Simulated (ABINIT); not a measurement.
# Electron bands of CsPbI₂Br

CsPbI₂Br, tetragonal, space group P4/mmm (No. 123), with a = 6.375 Å and c = 5.962 Å. These bands were computed with PBE in ABINIT (a plane-wave cutoff of 925 eV). Dots are the computed points. Zero is the top of the valence band.

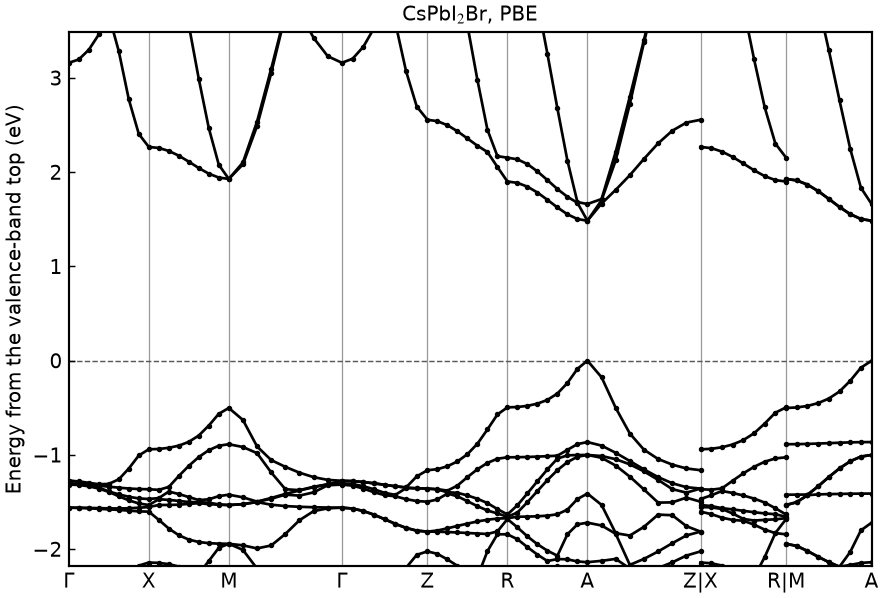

Both band edges lie at A on this path. The smallest gap on the path, 1.48 eV, is a vertical one to within 0.01 eV. PBE as a rule gives too small a gap, so the measured one is probably larger. No spin–orbit coupling is included, which for Pb and I changes the bands noticeably. The structure is taken as given: this run doesn't tell whether it is the form that the compound takes at room conditions.

| point | highest filled (eV) | lowest empty (eV) | difference (eV) |
| --- | --- | --- | --- |
| Γ | −1.27 | 3.16 | 4.44 |
| X | −0.94 | 2.27 | 3.21 |
| M | −0.50 | 1.93 | 2.43 |
| Z | −1.16 | 2.56 | 3.72 |
| R | −0.50 | 1.90 | 2.40 |
| A | 0.00 | 1.48 | 1.48 |

Measured cost of this study's runs, whether or not they are used above (ABINIT, PBE, CsPbI2Br, 5 atoms, cutoff 34 Ha), all on 8 MPI ranks of Intel Xeon 6975P-C (Granite Rapids), shared host:

| run | k-mesh | wall time |
| --- | --- | --- |
| SCF | 4×4×4 | 2.6 min |
| bands | – | 4.1 min |

Each time is that of one step. Some steps read the files of earlier runs, which need not all be listed here.
